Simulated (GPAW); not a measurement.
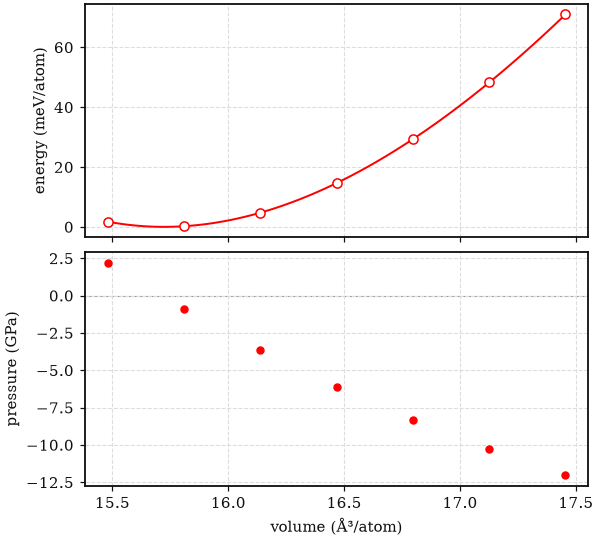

Figure. Energy and pressure against volume for ZrCuGe₂, space group P4/nmm (No. 129).

A third-order Birch–Murnaghan fit gives V0 = 15.72 Å³/atom, B0 = 145 GPa and B′ = 4.6. The energy is 1.74 meV/atom at volume 15.48 Å³/atom and 70.97 meV/atom at 17.45 Å³/atom; the lowest computed point is at volume 15.81 Å³/atom (0.22 meV/atom), in a single well. The pressure falls from 2.21 GPa at volume 15.48 Å³/atom to −12.02 GPa at 17.45 Å³/atom, and changes sign near 15.71 Å³/atom.

Computed with GPAW 26.7.0: PAW DFT in plane waves, on a grid or in atomic orbitals, no spin polarisation; energies at scaled volumes of the given cell, shape and fractions fixed, counted from the fit's minimum, third-order Birch-Murnaghan fit. Level: LDA.

```
         setting                                 value
          k mesh                                 5×5×2
     occupations                           Fermi–Dirac
  smearing width                               0.05 eV
      potentials  GPAW PAW data sets (gpaw data 1.2.1)
     wave cutoff                                600 eV
program settings                              basis pw
```

Cell as given: a = 3.788 Å, b = 3.788 Å, c = 9.183 Å, α = 90.00°, β = 90.00°, γ = 90.00°; 8 atoms.

Note: shape and atomic fractions are frozen while scaling, which makes layered, chain and framework solids too stiff.

Time and hardware: the LDA equation of state behind this (8 atoms in its input) took 8 min of wall time on one thread of Arm Neoverse V2. The host was shared with other jobs.
